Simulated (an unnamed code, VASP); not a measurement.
# LaSe: VASP beside the unnamed code

Wanted: the spread between two codes on one cell, functional and k mesh.

Calculated with the unnamed code; plane waves, with VASP 6.6.1 beside it; relaxation of cell and atoms at PBE and relaxation of cell and atoms at PBEsol, spin-orbit coupling.

## 1. Starting point

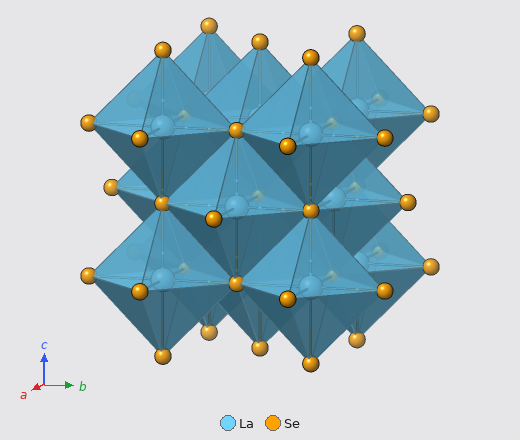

The cell as given, slightly off an axis (lanthanum blue, selenium orange). This picture shows the conventional cell, with its axes. Some periodic images of atoms are drawn too.

## 2. The unnamed code: relaxation of cell and atoms, PBE

The unnamed code runs on its default PAW (the set named soft_2) files.

The relaxed volume is the usual yardstick between codes: its relative difference is about their pressure difference at one cell divided by the bulk modulus.

File input.yaml:

```yaml
crystal:
  lattice:
    - [0.0, 3.0600019512, 3.0600019512]
    - [3.0600019512, 0.0, 3.0600019512]
    - [3.0600019512, 3.0600019512, 0.0]
  atoms:
    - { symbol: La, position: [0.0, 0.0, 0.0] }
    - { symbol: Se, position: [0.5, 0.5, 0.5] }
hamiltonian:
  xc: pbe
  pseudopotentials: { kind: paw }
kpoints:
  mp_grid: { grid: [12, 12, 12] }
scf:
  occupations: { method: methfessel_paxton, width: 0.15 }
relax:
  f_tol: 0.01
  max_steps: 60
  cell: { stress_tol: 0.05 }
output:
  forces: true
  stress: true
```

Command:

```
> dft run input.yaml --threads 4 --pin off --max-ram 9216MiB --backend cpu --events-out ev --progress --plain --runs-dir out
```

Numbers of over 12 decimals in the logs are rounded to 6 here.

The program printed:

```text
Engine: dft, x86_64-unknown-linux-gnu
Pseudopotentials: kind: paw
Pseudopotential: La, paw, valence charge 11, recommended cutoff 420 eV (normal), La.paw
Pseudopotential: Se, paw, valence charge 16, recommended cutoff 420 eV (normal), Se.paw
Functional definition: PBE
  parameter kappa = 0.804
  parameter beta = 0.066725
  exchange = pbe_x(kappa = kappa, mu = beta*pi^2/3)
  correlation = pbe_c(beta = beta)
Crystal: 2 atoms, lattice volume = 57.305 Å³
Basis set: ecut = 420 eV, 1139 PW (Γ), exchange–correlation on 60×60×60 points (8 copies of the dense FFT grid, shifted against one another)
Bands: 18, of which v1, the nominal top of the filled ones, is band 14 counted from 1 (13 counted from 0)
Symmetry: 48 space group operations
Space group: Fm-3m (ITA 225), of the structure as read, at distance tolerance 3.9e-5 Å
k-points: 72 of 1728
Non-local potential: La, projectors of the file, l = 0: 3, l = 1: 2, l = 2: 2, l = 3: 3
Non-local potential: Se, projectors of the file, l = 0: 2, l = 1: 2, l = 2: 3, l = 3: 1
PAW form: soft (Blöchl's): semilocal exchange-correlation on the pseudo side does not see the compensation charge
PAW one-centre angular grid: La, 590 points (default); XC on 64 Gauss nodes
PAW one-centre angular grid: Se, 590 points (default); XC on 64 Gauss nodes
Initial density: superposition of atomic densities (neutral atoms: chi_scale 0, normalization atom), corrected by the library's trained network
Initial wavefunctions: pseudopotential atomic-orbital guess
Functional: x = pbe(κ = 0.804, μ = 0.219515), c = pbe(β = 0.066725)
SCF iter   1: F=—  HF=-11723.160783 eV  |F-HF|=—  |Δ(HF+E_count)|=         —  Δρ=1.52e-3  dr2=1.26e-3  ethr=1.77e-3  ⟨swp⟩=4.0  Hψ=5038  notcnv=0
preconditioner: auto → Kerker (q_TF=auto, 2.407 Å⁻¹)  [metal: Δε(μ)=0.040 eV  Ē_g=11.559 eV  σ=0.150 eV  W_gap=0.22  n_scr=14 (ndim 8)  ℏωp=19.0 eV  f_vac=0.000  D(μ)=1.13/eV (n_scr^D=8)]
SCF iter   2: F=—  HF=-11723.159874 eV  |F-HF|=—  |Δ(HF+E_count)|=   9.09e-4  S|Δr|=    0.00e0  Δρ=7.01e-4  dr2=2.75e-4  ethr=4.67e-6  ⟨swp⟩=2.0  Hψ=2482  notcnv=0
SCF iter   3: F=—  HF=-11723.159843 eV  |F-HF|=—  |Δ(HF+E_count)|=   3.13e-5  S|Δr|=    0.00e0  Δρ=1.70e-4  dr2=2.06e-5  ethr=1.02e-6  ⟨swp⟩=2.4  Hψ=2165  notcnv=0
SCF iter   4: F=—  HF=-11723.159841 eV  |F-HF|=—  |Δ(HF+E_count)|=   1.27e-6  S|Δr|=    0.00e0  Δρ=9.33e-5  dr2=7.95e-6  ethr=7.63e-8  ⟨swp⟩=2.0  Hψ=2236  notcnv=0
SCF iter   5: F=—  HF=-11723.159842 eV  |F-HF|=—  |Δ(HF+E_count)|=   1.01e-6  S|Δr|=    0.00e0  Δρ=3.86e-5  dr2=1.08e-6  ethr=2.94e-8  ⟨swp⟩=2.0  Hψ=1611  notcnv=0
SCF iter   6: F=-11723.159843 eV  HF=-11723.159843 eV  |F-HF|=2.04e-8  |Δ(HF+E_count)|=   4.04e-7  S|Δr|=    0.00e0  Δρ=1.03e-5  dr2=8.35e-8  ethr=3.70e-10  ⟨swp⟩=3.4  Hψ=5384  notcnv=0
SCF 1 converged in 6 iterations: F = -11723.159843 eV  dr2 = 8.35e-8
  greatest PAW one-centre occupation: 1.000 electrons in one spin orbital (limit 2), on the Se atom at site 1 (counted from 0), in its partial waves of l = 2
relax step   1: F+E_penalty+E_count = -11723.15984283 eV  Δ(F+E_penalty+E_count) = +0.000e0 eV  max|allowed force component| = 2.472e-29 eV/Å  Δτ_max = 0.0000 Å  P = -0.483 GPa  Ω = 57.305 Å³  (6 SCF iters, dr2 threshold 1.00e-7 eV, accepted)
[...]
relax step   2: F+E_penalty+E_count = -11723.15996106 eV  Δ(F+E_penalty+E_count) = -1.182e-4 eV  max|allowed force component| = 4.717e-30 eV/Å  Δτ_max = 0.0000 Å  P = +0.458 GPa  Ω = 56.526 Å³  energy of the carried Pulay correction = +2.831e-5 eV  (5 SCF iters, dr2 threshold 2.00e-7 eV, accepted)
[...]
relax step   3: F+E_penalty+E_count = -11723.16047492 eV  Δ(F+E_penalty+E_count) = -5.139e-4 eV  max|allowed force component| = 6.574e-31 eV/Å  Δτ_max = 0.0000 Å  P = -0.006 GPa  Ω = 56.903 Å³  energy of the carried Pulay correction = +1.458e-5 eV  (4 SCF iters, dr2 threshold 2.00e-7 eV, accepted)
[...]
relax step   4: F+E_penalty+E_count = -11723.16045882 eV  Δ(F+E_penalty+E_count) = +1.610e-5 eV  max|allowed force component| = 3.994e-30 eV/Å  Δτ_max = 0.0000 Å  P = -0.006 GPa  Ω = 56.903 Å³  stress off target by 5.50e-3 GPa  SCF on the basis re-selected at this cell (its energy is not comparable with the rows above)  (6 SCF iters)
basis re-selected at this cell: Δ(F+E_penalty+E_count) = +1.610e-5 eV, ΔP = +0.000 GPa vs the last step (what re-selecting the basis moved, of the pressure what is left beyond the Pulay correction that the steps carried, after the strain that the cell walked since its last selection, with what the two solves' SCF thresholds leave and, on support functions, any second-order correction that the steps lacked; it is no m [...]
SCF converged after 6 iterations
Stability not checked: this state was not tested for a lower state beside it, because cold or Methfessel-Paxton smearing, or corrected tetrahedra, fill the levels in a way that the test cannot read (fill_not_monotonic; see scf.lower_state_search)
Free energy (F): -11723.160459 eV
Harris-Foulkes:  -11723.160459 eV  (|F-HF|=3.64e-12)
Internal energy: -11723.161093 eV  (E = F + TS)
E sigma→0 (E₀):  -11723.160617 eV
Entropy (-TS):   0.000635 eV (0.317 meV/atom)
Fermi energy:    11.911406 eV
--- Per-component energies (eV) ---
  E_band       = -385.117215
  E_kinetic    = 311.771394
  E_local      = -2838.786724  (includes V_loc(G=0)·N_el)
  E_nonlocal   = -499.422058
  E_hartree    = 1366.828249
  E_xc         = -244.459324
  E_vxc        = -247.063174  (∫ρ·V_xc dr)
  E_paw        = -7328.506967  (= ΣΔE_a)
  E_vpaw       = 154.727459  (= ΣTr[D̂ρ^β])
  E_aug_tail   = -0.000594  (compensation charges beyond the density's cutoff)
  E_ewald      = -2490.585070
  E_smearing   = 0.000635  (= −TS)
  E_closure    = 0.000000  (closes the sum)
  Σ components = -11723.160459   (vs F -11723.160459, Δ=0.00e0)
--- Forces (eV/Å), atoms counted from 1 ---
  atom   1  La    -0.00000000     0.00000000     0.00000000
  atom   2  Se     0.00000000    -0.00000000     0.00000000
  max |Σ_I F_I| component: 7.79e-30 eV/Å
--- Stress (GPa, compression-positive) ---
       -0.005504      -0.000000      -0.000000
       -0.000000      -0.005504       0.000000
       -0.000000      -0.000000      -0.005504
  P = ⅓ Tr σ = -0.0055 GPa (-0.055 kbar)
--- Relaxed structure (3 steps of the walk, 3 accepted, 1 SCFs on fresh bases) ---
  F+E_penalty+E_count = -11723.16045882 eV   max|allowed force component| = 3.994e-30 eV/Å   (the final SCF, on the basis selected at the relaxed cell)
  cell:  # Å, volume = 56.9026 Å³
    - [0, 3.052816, 3.052816]
    - [3.052816, 0, 3.052816]
    - [3.052816, 3.052816, 0]
  atoms:
    - { symbol: La, position: [0, 0, 0] }
    - { symbol: Se, position: [0.5, 0.5, 0.5] }
```

The job ended after 3 s (4 threads of Intel Xeon 6975P-C (Granite Rapids), shared host; peak memory 0.46 GiB).

## 3. VASP: relaxation of cell and atoms, PBE

The same cell, functional, mesh and smearing now go to VASP, with its own data sets and cutoff.

Lines of VASP's logs that name or quote its potential files are left out.

File INCAR:

```
SYSTEM = LaSe
PREC = Accurate
ENCUT = 450
EDIFF = 1E-06
NELM = 100
ISMEAR = 1
SIGMA = 0.15
LREAL = .FALSE.
ALGO = Normal
GGA = PE
NBANDS = 14
LORBIT = 11
LWAVE = .FALSE.
LCHARG = .FALSE.
KPAR = 2
IBRION = 2
NSW = 50
ISIF = 3
EDIFFG = -0.004
```

File POSCAR:

```
LaSe
1.0
    0.0000000000      3.0600019512      3.0600019512
    3.0600019512      0.0000000000      3.0600019512
    3.0600019512      3.0600019512      0.0000000000
La Se
1 1
Direct
    0.0000000000      0.0000000000      0.0000000000
    0.5000000000      0.5000000000      0.5000000000
```

File KPOINTS:

```
Automatic mesh
0
Gamma
12 12 12
0 0 0
```

The projector-augmented-wave data sets are La and Se (PBE family, release 64).

Command:

```
> mpirun -np 2 vasp_std
```

The program printed:

```text
[banner, memory and clock lines left out]
running    2 mpi-ranks, on    1 nodes
 distrk:  each k-point on    1 cores,    2 groups
 distr:  one band on    1 cores,    1 groups

 POSCAR found type information on POSCAR LaSe
 POSCAR found :  2 types and       2 ions
 LDA part: xc-table for (Slater+PW92), standard interpolation
 POSCAR, INCAR and KPOINTS ok, starting setup
 FFT: planning ... GRIDC
 FFT: planning ... GRID_SOFT
 FFT: planning ... GRID
 WAVECAR not read
 entering main loop
       N       E                     dE             d eps       ncg     rms          rms(c)
DAV:   1     0.144580509448E+03    0.14458E+03   -0.54398E+03  2016   0.133E+03
DAV:   2     0.305365898044E+01   -0.14153E+03   -0.13521E+03  2672   0.224E+02
DAV:   3    -0.114775779146E+02   -0.14531E+02   -0.14182E+02  2858   0.105E+02
DAV:   4    -0.124136896120E+02   -0.93611E+00   -0.77077E+00  3706   0.186E+01
DAV:   5    -0.124541151728E+02   -0.40426E-01   -0.40157E-01  2864   0.383E+00    0.335E+00
DAV:   6    -0.123758727476E+02    0.78242E-01   -0.18524E-01  2882   0.257E+00    0.216E+00
DAV:   7    -0.123782640437E+02   -0.23913E-02   -0.15566E-01  3526   0.300E+00    0.767E-01
DAV:   8    -0.123822280190E+02   -0.39640E-02   -0.21779E-02  3660   0.928E-01    0.219E-01
DAV:   9    -0.123820268815E+02    0.20114E-03   -0.29584E-03  3386   0.388E-01    0.962E-02
DAV:  10    -0.123819785514E+02    0.48330E-04   -0.24765E-04  3438   0.150E-01    0.298E-02
DAV:  11    -0.123819714299E+02    0.71215E-05   -0.34756E-04  3514   0.138E-01    0.171E-02
DAV:  12    -0.123819625076E+02    0.89223E-05   -0.68277E-05  3586   0.744E-02    0.439E-03
DAV:  13    -0.123819626345E+02   -0.12695E-06   -0.16215E-06  2348   0.107E-02
   1 F= -.12381963E+02 E0= -.12382176E+02  d E =-.123820E+02
 curvature:   0.00 expect dE= 0.000E+00 dE for cont linesearch  0.000E+00
 trial: gam= 0.00000 g(F)=  0.359E-61 g(S)=  0.309E-02 ort = 0.000E+00 (trialstep = 0.100E+01)
 search vector abs. value=  0.309E-02
 bond charge predicted
       N       E                     dE             d eps       ncg     rms          rms(c)
DAV:   1    -0.124020640944E+02   -0.20102E-01   -0.58052E-01  2730   0.709E+00    0.730E-01
DAV:   2    -0.123858491534E+02    0.16215E-01   -0.51209E-02  3346   0.303E+00    0.291E-01
DAV:   3    -0.123823486142E+02    0.35005E-02   -0.16769E-02  3406   0.110E+00    0.916E-02
DAV:   4    -0.123823478476E+02    0.76659E-06   -0.11290E-03  3570   0.305E-01    0.511E-02
DAV:   5    -0.123823813136E+02   -0.33466E-04   -0.38134E-04  3392   0.179E-01    0.355E-02
DAV:   6    -0.123823698185E+02    0.11495E-04   -0.10501E-04  3508   0.115E-01    0.842E-03
DAV:   7    -0.123823675625E+02    0.22560E-05   -0.30958E-05  3666   0.454E-02    0.325E-03
DAV:   8    -0.123823668857E+02    0.67678E-06   -0.25665E-06  2460   0.165E-02
   2 F= -.12382367E+02 E0= -.12382579E+02  d E =-.404251E-03
 trial-energy change:   -0.000404  1 .order   -0.000364   -0.003088    0.002361
 step:   0.5777(harm=  0.5667)  dis= 0.00000  next Energy=   -12.382862 (dE=-0.900E-03)
 bond charge predicted
       N       E                     dE             d eps       ncg     rms          rms(c)
DAV:   1    -0.123864595170E+02   -0.40920E-02   -0.10381E-01  2712   0.296E+00    0.315E-01
DAV:   2    -0.123834476679E+02    0.30118E-02   -0.11272E-02  3374   0.136E+00    0.116E-01
DAV:   3    -0.123828811380E+02    0.56653E-03   -0.22316E-03  3428   0.379E-01    0.324E-02
DAV:   4    -0.123828711485E+02    0.99895E-05   -0.12911E-04  3710   0.774E-02    0.242E-02
DAV:   5    -0.123828684477E+02    0.27008E-05   -0.28580E-05  3358   0.351E-02    0.552E-03
DAV:   6    -0.123828673562E+02    0.10915E-05   -0.12251E-05  3418   0.317E-02    0.182E-03
DAV:   7    -0.123828671656E+02    0.19064E-06   -0.63617E-07  2148   0.901E-03
   3 F= -.12382867E+02 E0= -.12383080E+02  d E =-.904531E-03
 curvature:  -0.28 expect dE=-0.640E-07 dE for cont linesearch -0.640E-07
 trial: gam= 0.00000 g(F)=  0.749E-61 g(S)=  0.226E-06 ort =-0.264E-04 (trialstep = 0.916E+00)
 search vector abs. value=  0.226E-06
 reached required accuracy - stopping structural energy minimisation
```

Parts of OUTCAR (step 3):

```text
ion  position               nearest neighbor table
   1  0.000  0.000  0.000-   2 3.06   2 3.06   2 3.06   2 3.06   2 3.06   2 3.06
   2  0.500  0.500  0.500-   1 3.06   1 3.06   1 3.06   1 3.06   1 3.06   1 3.06

  LATTYP: Found a face centered cubic cell.
 ALAT       =     6.1200039024

 Subroutine GETGRP returns: Found 48 space group operations
 (whereof 48 operations were pure point group operations)

The static configuration has the point symmetry O_h .

 Found     72 irreducible k-points:

   k-points           NKPTS =     72   k-points in BZ     NKDIM =     72   number of bands    NBANDS=     14

   dimension x,y,z NGX =    30 NGY =   30 NGZ =   30
   dimension x,y,z NGXF=    60 NGYF=   60 NGZF=   60

   ENCUT  =  450.0 eV  33.07 Ry    5.75 a.u.   7.49  7.49  7.49*2*pi/ulx,y,z

   NELECT =      17.0000    total number of electrons

 k-points in reciprocal lattice and weights: Automatic mesh
   0.00000000  0.00000000  0.00000000       0.001
   0.08333333  0.00000000  0.00000000       0.005
   0.16666667  0.00000000  0.00000000       0.005
   0.25000000  0.00000000  0.00000000       0.005
   0.33333333  0.00000000  0.00000000       0.005
   0.41666667  0.00000000  0.00000000       0.005
   0.50000000  0.00000000  0.00000000       0.002
   0.08333333  0.08333333  0.00000000       0.003
   0.16666667  0.08333333  0.00000000       0.014
[...]
-0.33333333  0.50000000  0.16666667       0.007
  -0.25000000  0.50000000  0.25000000       0.003

 average (electrostatic) potential at core
       1 -96.8922       2 -51.3587

 E-fermi :   7.8599

 k-point     1 :       0.0000    0.0000    0.0000
  band No.  band energies     occupation
    ...
      4      -9.0855      2.00000
      5      -6.2607      2.00000
      6       4.8968      2.00000
      7       4.8968      2.00000
      8       4.8968      2.00000
      9       7.9719      0.04956
     10       7.9719      0.04956
     11       7.9719      0.04956
     12       8.8347     -0.00000
     13       8.8347     -0.00000
    ...

 k-point     2 :       0.0833    0.0000    0.0000
  band No.  band energies     occupation
    ...
      4      -9.0878      2.00000
      5      -6.1614      2.00000
      6       4.6136      2.00000
      7       4.7454      2.00000
      8       4.7454      2.00000
      9       7.9473      0.17598
     10       8.0644     -0.06603
     11       8.0644     -0.06603
     12       8.9826     -0.00000
     13       8.9826     -0.00000
    ...

 k-point     3 :       0.1667    0.0000    0.0000
  band No.  band energies     occupation
    ...
      4      -9.0941      2.00000
      5      -5.9102      2.00000
      6       3.9912      2.00000
      7       4.3957      2.00000
      8       4.3957      2.00000
      9       7.9384      0.23482
     10       8.3124     -0.00017
     11       8.3124     -0.00017
     12       9.2175     -0.00000
     13       9.2175     -0.00000
    ...

  Total        0.0017671      0.0017671      0.0017671     -0.0000000      0.0000000     -0.0000000
  in kB        0.0498344      0.0498344      0.0498344     -0.0000000      0.0000000     -0.0000000
  external PRESSURE =       0.0498344 kB  Pullay stress =       0.0000000 kB

  energy-cutoff  :      450.00
  volume of cell :       56.81
      direct lattice vectors                 reciprocal lattice vectors
    -0.000000000  3.051194313  3.051194313    -0.163870258  0.163870258  0.163870258
     3.051194313  0.000000000  3.051194313     0.163870258 -0.163870258  0.163870258
     3.051194313  3.051194313  0.000000000     0.163870258  0.163870258 -0.163870258

 POSITION                                       TOTAL-FORCE (eV/Angst)
 -----------------------------------------------------------------------------------
     -0.00000      0.00000      0.00000         0.000000      0.000000     -0.000000
      3.05119      3.05119      3.05119        -0.000000     -0.000000      0.000000
 -----------------------------------------------------------------------------------
    total drift:                               -0.000000      0.000000      0.000000

  FREE ENERGIE OF THE ION-ELECTRON SYSTEM (eV)
  ---------------------------------------------------
  free  energy   TOTEN  =       -12.3828671656 eV

  energy  without entropy=      -12.3835058608  energy(sigma->0) =      -12.38308006

 reached required accuracy - stopping structural energy minimisation

 total charge
# of ion       s       p       d       f       tot
--------------------------------------------------
    1        2.003   5.644   0.719   0.174   8.540
    2        1.437   2.446   0.033   0.000   3.915
--------------------------------------------------
tot          3.440   8.089   0.752   0.174  12.455

[... 3 further parts left out ...]
```

CONTCAR:

```
LaSe
   1.00000000000000
    -0.0000000000000000    3.0511943132776529    3.0511943132776529
     3.0511943132776529    0.0000000000000000    3.0511943132776529
     3.0511943132776529    3.0511943132776529    0.0000000000000000
  La              Se
     1     1
Direct
     0.0000000000000000    0.0000000000000000    0.0000000000000000
     0.5000000000000000    0.5000000000000000    0.5000000000000000
```

## 4. Differences

Known differences besides the PAW data sets themselves: both relaxations stop at a tolerance, which leaves soft axes loose, and VASP keeps its plane-wave basis; the data sets hold 27 valence electrons in the unnamed code (default PAW (the set named soft_2) files) and 17 in VASP; the cutoff is 420 eV in the unnamed code and 450 eV in VASP; VASP leaves aspherical gradient terms in its spheres out (LASPH is not set), the unnamed code keeps them; the unnamed code adds a Pulay correction to the stress that steers its cell, VASP none. Total energies have different zeros and are not compared.

Compared:

```csv
quantity,unnamed code,VASP,difference
volume (Å³),56.90,56.81,+0.16 %
"edge a after relaxation, in the typed setting (Å)",4.317,4.315,+0.05 %
```

The walks stopped with -0.01 GPa left in the unnamed code and 0.00 GPa in VASP; each walk ends within a tolerance, so the volume difference is uncertain by about these residues over the bulk modulus, most in soft cells.

(Continued in part 2 of 2.)

[Lines on the potential files, build, host, timing and source positions are cut from VASP's logs without a mark.]

[Logs are printed without paths, hosts, clocks, repeated set-up lines and the standing remarks that a program may print on its own settings, such as how far it seeks lower states.]

[Hosts, paths, dates, database ids (printed as entryN), source tags and the programs' standing remarks are cut or masked in the printed files.]
